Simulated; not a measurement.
# EuCl₂: which moments are parallel?

EuCl₂ (space group P4₂/mnm, No. 136). Collinear spins, LDA+U. Arrows show the moments; their direction in space is only a way to draw them. Other atoms are drawn small. Thin lines mark a cell that repeats in the calculation.

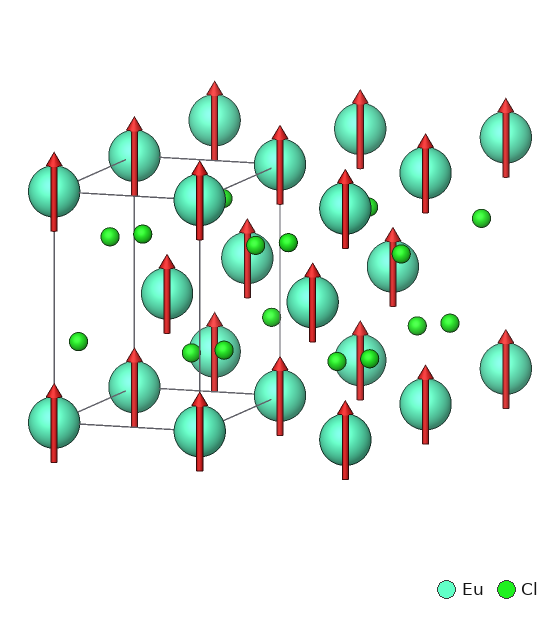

The Eu atoms carry 6.86 μB each, as the program attributes them to the atoms. All Eu moments point the same way: the order is ferromagnetic. One run doesn't tell whether another order has a lower energy.

Cost of the run (SCF, LDA+U, spin-polarised, EuCl2, 6 atoms, k-mesh 6×6×8, cutoff 420 eV): 25 s of wall time on 4 threads of Arm Neoverse V1, shared host.
